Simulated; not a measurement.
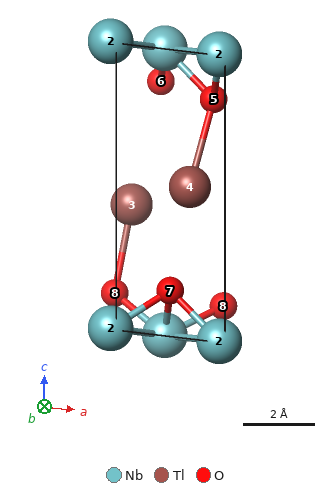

Figure 1. The input geometry (ball-and-stick view of the cell of the calculation, along the b axis; atoms are numbered from 1 in the order of the input). An atom can appear more than once, as a periodic image.

## NbTlO2: single-point calculation

The run: single-point calculation of NbTlO2 (8 atoms in the cell). Method and program: DFT PBE, scalar-relativistic, plane waves, PAW, spin-polarised.

The structure was made by a generator, so it may or may not be a known phase. Figures and captions count atoms from 1; the log counts them from 0 in places.

What the program printed
```
band count auto-derived: 49 (N_el = 76.0; filled up to band 38; 46 by the electrons, moments and atoms)
Engine: dft, x86_64-unknown-linux-gnu
Pseudopotentials: kind: paw
Pseudopotential: Nb, paw, valence charge 13, recommended cutoff 420 eV (normal), Nb.paw
Pseudopotential: Tl, paw, valence charge 13, recommended cutoff 420 eV (normal), Tl.paw
Pseudopotential: O, paw, valence charge 6, recommended cutoff 420 eV (normal), O.paw
Functional definition: PBE
  parameter kappa = 0.804
  parameter beta = 0.06672455060314922
  exchange = pbe_x(kappa = kappa, mu = beta*pi^2/3)
  correlation = pbe_c(beta = beta)
Crystal: 8 atoms, lattice volume = 133.901 Å³
Basis set: ecut = 420 eV, 2603 PW (Γ), exchange–correlation on 48×72×120 points (8 copies of the dense FFT grid, shifted against one another)
Bands: 49, of which v1, the nominal top of the filled ones, is band 38 counted from 1 (37 counted from 0)
Symmetry: 1 space group operations
Space group: P1 (ITA 1), of the structure as read, at distance tolerance 5.1e-5 Å
k-points: 28 of 48 (time reversal used)
Non-local potential: Nb, projectors of the file, l = 0: 3, l = 1: 2, l = 2: 2, l = 3: 1
Non-local potential: Tl, projectors of the file, l = 0: 2, l = 1: 2, l = 2: 2, l = 3: 1
Non-local potential: O, projectors of the file, l = 0: 2, l = 1: 2, l = 2: 1
PAW form: soft (Blöchl's): semilocal exchange-correlation on the pseudo side does not see the compensation charge
PAW one-centre angular grid: Nb, 590 points (default); XC on 64 Gauss nodes
PAW one-centre angular grid: Tl, 590 points (default); XC on 64 Gauss nodes
PAW one-centre angular grid: O, 110 points (default); XC on 64 Gauss nodes
Initial density: superposition of atomic densities (chi_scale 0.1, normalization cell, long waves 80 % of neutral atoms (reshape's long-wave potential 1.80 eV rms, cloud 2.30 Å wide))
Initial wavefunctions: pseudopotential atomic-orbital guess
Functional: x = pbe(κ = 0.804, μ = 0.2195149727645171), c = pbe(β = 0.06672455060314922)
SCF iter   1: F=—  HF=-34271.156489 eV  |F-HF|=—  |Δ(HF+E_count)|=         —  Δρ=3.77e-2 (↑3.77e-2 ↓3.77e-2)  dr2=4.35e1  dr2_m=0.00e0  M=0.000 μB ∫|m|=0.000 μB  β_m=0.30  ethr=3.10e-3  ⟨swp⟩=6.1  Hψ=5380  notcnv=0  defer=2
preconditioner: auto → Kerker (q_TF=auto, 2.483 Å⁻¹)  [metal: Δε(μ)=0.010 eV  Ē_g=12.866 eV  σ=0.100 eV  W_gap=0.06  n_scr=36 (ndim 8)  ℏωp=24.9 eV  f_vac=0.007  D(μ)=6.96/eV (n_scr^D=62)]
spin=Collinear: Kerker preconditioning applied to the charge; magnetization (m = ρ↑ − ρ↓) channel mixes plain (no charge-response kernel on spin).
SCF iter   2: F=—  HF=-34268.707551 eV  |F-HF|=—  |Δ(HF+E_count)|=    2.45e0  Δρ=2.57e-2 (↑2.57e-2 ↓2.57e-2)  dr2=2.14e1  dr2_m=0.00e0  M=0.000 μB ∫|m|=0.000 μB  β_m=0.60  ethr=3.10e-3  ⟨swp⟩=2.0  Hψ=1795  notcnv=0  defer=88
SCF iter   3: F=—  HF=-34264.348046 eV  |F-HF|=—  |Δ(HF+E_count)|=    4.36e0  Δρ=2.91e-2 (↑2.91e-2 ↓2.18e-2)  dr2=8.43e-1  dr2_m=7.35e-1  M=3.759 μB ∫|m|=3.759 μB  ethr=3.10e-3  ⟨swp⟩=2.8  Hψ=2825  notcnv=0  defer=113
Mixer restart at iter 3: flushing history
SCF iter   4: F=—  HF=-34265.936074 eV  |F-HF|=—  |Δ(HF+E_count)|=         —  Δρ=1.93e-2 (↑1.15e-2 ↓1.93e-2)  dr2=5.95e-1  dr2_m=2.42e-1  M=1.398 μB ∫|m|=1.463 μB  β_m=0.60  ethr=1.11e-3  ⟨swp⟩=4.4  Hψ=6325  notcnv=0  defer=214
SCF iter   5: F=—  HF=-34266.052239 eV  |F-HF|=—  |Δ(HF+E_count)|=   1.16e-1  Δρ=1.11e-2 (↑7.21e-3 ↓1.11e-2)  dr2=2.73e-1  dr2_m=8.73e-2  M=0.996 μB ∫|m|=1.052 μB  β_m=0.80  ethr=7.83e-4  ⟨swp⟩=2.3  Hψ=3663  notcnv=0  defer=217
SCF iter   6: F=—  HF=-34266.176502 eV  |F-HF|=—  |Δ(HF+E_count)|=   1.24e-1  Δρ=5.16e-3 (↑5.16e-3 ↓4.59e-3)  dr2=9.94e-2  dr2_m=1.45e-2  M=0.227 μB ∫|m|=0.286 μB  β_m=0.81  ethr=3.59e-4  ⟨swp⟩=2.0  Hψ=4384  notcnv=0  defer=220
SCF iter   7: F=—  HF=-34266.188662 eV  |F-HF|=—  |Δ(HF+E_count)|=   1.22e-2  Δρ=2.44e-3 (↑1.82e-3 ↓2.44e-3)  dr2=1.53e-2  dr2_m=2.81e-3  M=0.063 μB ∫|m|=0.110 μB  β_m=0.85  ethr=1.31e-4  ⟨swp⟩=2.0  Hψ=4822  notcnv=0  defer=229
SCF iter   8: F=—  HF=-34266.193489 eV  |F-HF|=—  |Δ(HF+E_count)|=   4.83e-3  Δρ=9.01e-4 (↑9.01e-4 ↓6.13e-4)  dr2=1.80e-3  dr2_m=5.31e-4  M=-0.020 μB ∫|m|=0.027 μB  β_m=0.90  ethr=2.01e-5  ⟨swp⟩=2.0  Hψ=4846  notcnv=0  defer=221
Mixer restart at iter 8: flushing history
SCF iter   9: F=—  HF=-34266.194214 eV  |F-HF|=—  |Δ(HF+E_count)|=         —  Δρ=2.77e-4 (↑2.77e-4 ↓2.77e-4)  dr2=8.43e-4  dr2_m=0.00e0  M=0.000 μB ∫|m|=0.000 μB  β_m=0.90  ethr=2.37e-6  ⟨swp⟩=5.0  Hψ=3505  notcnv=0  defer=111
SCF iter  10: F=—  HF=-34266.194347 eV  |F-HF|=—  |Δ(HF+E_count)|=   1.33e-4  Δρ=2.55e-4 (↑2.55e-4 ↓2.55e-4)  dr2=5.49e-4  dr2_m=0.00e0  M=0.000 μB ∫|m|=0.000 μB  β_m=0.84  ethr=1.11e-6  ⟨swp⟩=2.0  Hψ=2303  notcnv=0  defer=111
SCF iter  11: F=—  HF=-34266.194340 eV  |F-HF|=—  |Δ(HF+E_count)|=   7.28e-6  Δρ=1.39e-4 (↑1.39e-4 ↓1.39e-4)  dr2=2.49e-4  dr2_m=0.00e0  M=0.000 μB ∫|m|=0.000 μB  β_m=0.92  ethr=7.23e-7  ⟨swp⟩=2.0  Hψ=2061  notcnv=0  defer=111
SCF iter  12: F=—  HF=-34266.194373 eV  |F-HF|=—  |Δ(HF+E_count)|=   3.34e-5  Δρ=7.84e-5 (↑7.84e-5 ↓7.84e-5)  dr2=8.54e-5  dr2_m=0.00e0  M=0.000 μB ∫|m|=0.000 μB  β_m=0.75  ethr=3.27e-7  ⟨swp⟩=2.0  Hψ=1682  notcnv=0  defer=111
SCF iter  13: F=—  HF=-34266.194352 eV  |F-HF|=—  |Δ(HF+E_count)|=   2.07e-5  Δρ=1.93e-5 (↑1.93e-5 ↓1.93e-5)  dr2=1.06e-5  dr2_m=0.00e0  M=0.000 μB ∫|m|=0.000 μB  β_m=0.87  ethr=1.12e-7  ⟨swp⟩=2.0  Hψ=1692  notcnv=0  defer=111
SCF iter  14: F=—  HF=-34266.194353 eV  |F-HF|=—  |Δ(HF+E_count)|=   6.40e-7  Δρ=1.01e-5 (↑1.01e-5 ↓1.01e-5)  dr2=2.10e-6  dr2_m=0.00e0  M=0.000 μB ∫|m|=0.000 μB  β_m=0.91  ethr=1.40e-8  ⟨swp⟩=2.0  Hψ=1689  notcnv=0  defer=111
SCF iter  15: F=—  HF=-34266.194353 eV  |F-HF|=—  |Δ(HF+E_count)|=   1.51e-7  Δρ=8.10e-6 (↑8.10e-6 ↓8.10e-6)  dr2=6.22e-7  dr2_m=0.00e0  M=0.000 μB ∫|m|=0.000 μB  β_m=0.84  ethr=2.76e-9  ⟨swp⟩=2.0  Hψ=1703  notcnv=0  defer=111
SCF iter  16: F=—  HF=-34266.194353 eV  |F-HF|=—  |Δ(HF+E_count)|=   4.02e-8  Δρ=4.70e-6 (↑4.70e-6 ↓4.70e-6)  dr2=1.83e-7  dr2_m=0.00e0  M=0.000 μB ∫|m|=0.000 μB  β_m=0.77  ethr=8.18e-10  ⟨swp⟩=2.0  Hψ=2030  notcnv=0  defer=111
SCF iter  17: F=-34266.194353 eV  HF=-34266.194353 eV  |F-HF|=1.01e-8  |Δ(HF+E_count)|=   2.27e-8  Δρ=1.03e-6 (↑1.03e-6 ↓1.03e-6)  dr2=1.94e-8  dr2_m=0.00e0  M=0.000 μB ∫|m|=0.000 μB  ethr=1.32e-10  ⟨swp⟩=10.9  Hψ=5353  notcnv=0
SCF 1 converged in 17 iterations: F = -34266.194353 eV  dr2 = 1.94e-8
  greatest PAW one-centre occupation: 0.998 electrons in one spin orbital (limit 2), on the Nb atom at site 1 (counted from 0), in its partial waves of l = 0
```

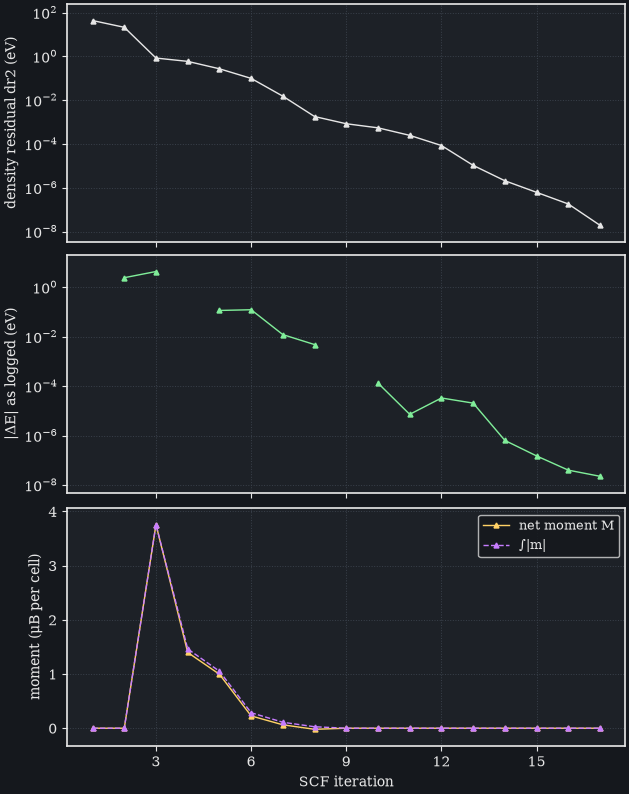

Figure 2. Convergence of the self-consistent field: density residual dr2, size of the energy change and magnetic moment against the SCF iteration. The residual falls at every step. The net moment starts and ends at 0.0 μB per cell, with excursions between 0.0 and 3.8 on the way, and ∫|m| falls to zero.

```
SCF converged after 17 iterations
Magnetization: 0.0000 μB (38.0000 up, 38.0000 down)
Absolute magnetization: 0.0000 μB (∫|ρ↑−ρ↓|)
Spin contamination: 0.0000 ħ² per cell (⟨S²⟩ above its minimum at these occupations)
Per-site moments (μB) at R_I (Å): [(0.0, 0.8600779728932989), (0.0, 0.8602821679578811), (0.0, 1.052143741690592), (0.0, 1.0867835856377148), (0.0, 0.8600779728932989), (0.0, 0.8632699032539184), (0.0, 0.8602821679578811), (0.0, 0.8750984767584729)]
Free energy (F): -34266.194353 eV
Harris-Foulkes:  -34266.194353 eV  (|F-HF|=1.01e-8)
Internal energy: -34266.177914 eV  (E = F + TS)
E sigma→0 (E₀):  -34266.186134 eV
Entropy (-TS):   -0.016439 eV (-2.055 meV/atom)
Fermi energy:    11.028682 eV
--- Per-component energies (eV) ---
  E_band       = -309.176208
  E_kinetic    = 2153.961139
  E_local      = -6172.988513  (includes V_loc(G=0)·N_el)
  E_nonlocal   = 1061.269534
  E_hartree    = 2317.088865
  E_xc         = -1107.879542
  E_vxc        = -1086.879075  (∫ρ·V_xc dr)
  E_paw        = -27104.064748  (= ΣΔE_a)
  E_vpaw       = -898.725285  (= ΣTr[D̂ρ^β])
  E_aug_tail   = 0.009783  (compensation charges beyond the density's cutoff)
  E_ewald      = -5413.574434
  E_smearing   = -0.016439  (= −TS)
  E_closure    = -0.000000  (closes the sum)
  Σ components = -34266.194353   (vs F -34266.194353, Δ=0.00e0)
--- Forces (eV/Å), atoms counted from 1 ---
  atom   1  Nb     0.00286590    -0.00859033     0.01078091
  atom   2  Nb    -0.02250604     0.03390663    -0.02808750
  atom   3  Tl    -0.00057018     0.00121418    -0.09996592
  atom   4  Tl     0.00230684     0.01282657     0.09037261
  atom   5  O      0.00738053    -0.06620497    -0.07930615
  atom   6  O     -0.00921610    -0.01302026    -0.05331324
  atom   7  O      0.01061284     0.03216104     0.07273747
  atom   8  O      0.00912866     0.00770481     0.08666183
  max |Σ_I F_I| component: 1.20e-4 eV/Å
--- Stress (GPa, compression-positive) ---
       -0.322139       0.044278      -0.270719
        0.044278       0.353924       0.105544
       -0.270719       0.105544       0.328447
  P = ⅓ Tr σ = 0.1201 GPa (1.201 kbar)
--- Band table (eV; the first three rows and the last of 56) ---
  k-point 0 ↑: bands = ["-45.1181", "-44.9708", "-21.7065", "-21.3316", "-21.0872", "-21.0411", "-20.8224", "-20.6786", "-8.7316", "-8.2834", "-7.5116", "-7.1869", "-1.6519", "-1.3725", "-1.1036", "-0.9942", "-0.9552", "-0.6995", "-0.6471", "-0.6008", "-0.5238", "-0.2679", "1.5536", "3.8693", "4.8045", "4.9071", "5.0651", "5.2200", "5.2864", "5.7055", "6.0741", "7.1657", "7.2162", "7.7596", "7.8300", "8.2523", "9.1480", "10.8224", "11.3336", "12.0042", "12.0482", "12.3955", "13.2074", "13.8833", "14.2822", "15.0389", "15.6571", "15.7558", "16.2105"]
  k-point 1 ↑: bands = ["-45.1181", "-44.9708", "-21.7065", "-21.3317", "-21.0872", "-21.0411", "-20.8224", "-20.6786", "-8.7263", "-8.2886", "-7.5123", "-7.1875", "-1.6522", "-1.3685", "-1.1019", "-0.9941", "-0.9564", "-0.6988", "-0.6635", "-0.6025", "-0.5237", "-0.2679", "1.7083", "3.7083", "4.1477", "4.9039", "5.0600", "5.2295", "5.4920", "5.9759", "6.9117", "7.1555", "7.2049", "7.6109", "7.8323", "7.8844", "9.1279", "10.9765", "11.1508", "11.3337", "11.9964", "12.5346", "13.1897", "13.8836", "15.1229", "15.2695", "15.4662", "15.7508", "16.5128"]
  k-point 2 ↑: bands = ["-45.1103", "-44.9790", "-21.6129", "-21.3141", "-21.0723", "-21.0612", "-20.8385", "-20.7878", "-8.5804", "-8.2240", "-7.6164", "-7.2786", "-1.5984", "-1.3900", "-1.1551", "-0.9265", "-0.8998", "-0.7752", "-0.6018", "-0.5414", "-0.5282", "-0.3488", "1.8524", "4.0280", "4.3294", "4.6341", "5.0307", "5.1568", "5.2679", "5.7187", "6.2513", "6.9594", "6.9880", "7.4722", "7.6237", "7.8092", "10.6216", "11.1346", "11.3118", "11.9163", "12.1025", "12.9375", "13.3785", "13.6965", "13.7425", "14.8653", "15.6327", "15.8461", "16.2134"]
  k-point 27 ↓: bands = ["-45.0081", "-44.9821", "-21.8099", "-21.7903", "-21.1039", "-21.0792", "-20.8858", "-20.8650", "-8.3952", "-8.1970", "-7.4571", "-7.1455", "-1.5133", "-1.4912", "-1.0738", "-1.0213", "-0.7600", "-0.7112", "-0.5879", "-0.5378", "-0.2621", "-0.2223", "3.9840", "4.0025", "5.2608", "5.5224", "5.6559", "5.6811", "5.8666", "6.0900", "6.6658", "7.0139", "7.0601", "7.3061", "7.8063", "8.0551", "8.9329", "9.0481", "10.5429", "10.7486", "13.2080", "13.2410", "13.8972", "13.9023", "14.8242", "15.3647", "15.5811", "15.9482", "16.3328"]
--- Löwdin populations: 8 sites ---
  site symbol       q [e]    m [muB]
     0     Nb     11.8455     0.0000
     1     Nb     11.8307     0.0000
     2     Tl     12.7652     0.0000
     3     Tl     12.7931     0.0000
     4      O      6.5820     0.0000
     5      O      6.6441     0.0000
     6      O      6.5992     0.0000
     7      O      6.6401     0.0000
  spilling = 0.003950 (of n_electrons = 76.000000)
```

File populations.tsv
```
# site	symbol	l	j	q_up	q_dn
# orbitals = lowdin
# n_electrons = 76.000000
# spilling = 0.003950
0	Nb	0_4S	-	0.963400	0.963400
0	Nb	0_5S	-	0.212971	0.212971
0	Nb	1_4P	-	2.991519	2.991519
0	Nb	2_4D	-	1.754837	1.754837
1	Nb	0_4S	-	0.963809	0.963809
1	Nb	0_5S	-	0.213689	0.213689
1	Nb	1_4P	-	2.991638	2.991638
1	Nb	2_4D	-	1.746237	1.746237
2	Tl	0_6S	-	0.746886	0.746886
2	Tl	1_6P	-	0.654776	0.654776
2	Tl	2_5D	-	4.980935	4.980935
3	Tl	0_6S	-	0.748907	0.748907
3	Tl	1_6P	-	0.666444	0.666444
3	Tl	2_5D	-	4.981185	4.981185
4	O	0_2S	-	0.873250	0.873250
4	O	1_2P	-	2.417744	2.417744
5	O	0_2S	-	0.874588	0.874588
5	O	1_2P	-	2.447453	2.447453
6	O	0_2S	-	0.879408	0.879408
6	O	1_2P	-	2.420197	2.420197
7	O	0_2S	-	0.868809	0.868809
7	O	1_2P	-	2.451227	2.451227
```

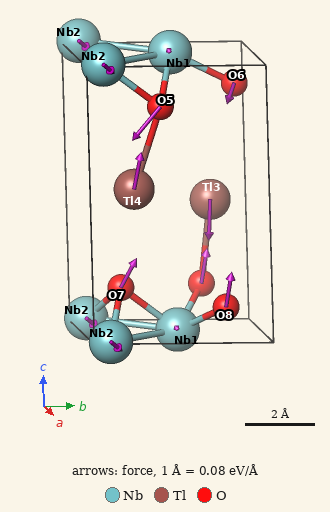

Figure 3. Forces on the atoms as pink arrows (ball-and-stick view of the cell of the calculation, seen slightly off an axis; atoms are numbered from 1 in the order of the input). The largest act on O5 (0.10 eV/Å); Tl3 (0.10 eV/Å); Tl4 (0.09 eV/Å); O8 (0.09 eV/Å), among others. The geometry is not a stationary point of this energy.

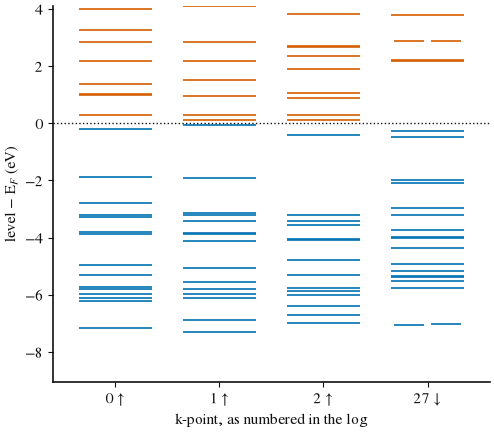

Figure 4. Kohn–Sham levels near the Fermi level (dotted) at the few k-points that the log prints; levels within 0.02 eV of each other stand side by side. The system is metallic on the full mesh.

This output came from the following input.

Input file
```yaml
crystal:
  lattice:
    - [3.0969330495, 0.0, 0.0]
    - [-0.011942581, 5.3655267916, 0.0]
    - [-0.9612519872, -0.3572499991, 8.0582264898]
  atoms:
    - { symbol: Nb, position: [0.4460309894, 0.5411335778, 0.0025197936] }
    - { symbol: Nb, position: [0.9481135189, 0.1001684555, 0.0039986153] }
    - { symbol: Tl, position: [0.1412688716, 0.7835805621, 0.4440362025] }
    - { symbol: Tl, position: [0.6773523199, 0.2892939262, 0.5297764167] }
    - { symbol: O, position: [0.8952707373, 0.4191342033, 0.8452682688] }
    - { symbol: O, position: [0.4103777051, 0.8994383684, 0.8854260292] }
    - { symbol: O, position: [0.4960422575, 0.2244935565, 0.1604139403] }
    - { symbol: O, position: [0.9855436004, 0.7427573502, 0.1285607337] }
basis:
  ecutwfc: 420
kpoints:
  mp_grid: { grid: [6, 4, 2] }
hamiltonian:
  xc: pbe
scf:
  occupations: { method: gaussian, width: 0.1 }
  lower_state_search: "off"
output:
  forces: true
  stress: true
  eigenvalues: true
  populations: true
magnetization:
  spin_polarized: true
```

Command:
```bash
dft run input.yaml --threads 1 --pin off --max-ram 2560MiB --backend cpu --events-out ev --progress --plain --runs-dir out
```

Results in brief

- outcome: converged
- space group (tolerance 0.01 Å): P1 (1)
- electrons treated: 76
- free energy: −34266.1944 eV
- Fermi energy: 11.029 eV
- gap on the k-point mesh: none (metallic)
- net moment of the cell: 0.00 μB
- integrated absolute moment: 0.00 μB
- pressure: 0.12 GPa
- largest force (length of the vector): 0.104 eV/Å
- hardware: 1 thread of AMD EPYC (Zen 5), 16 GiB of memory available, shared host
- wall time: 12 s
- peak memory: 0.56 GiB

Notes

The program warns: spin is on but no starting moments are given. Spin–orbit coupling is left out, which matters for Tl.
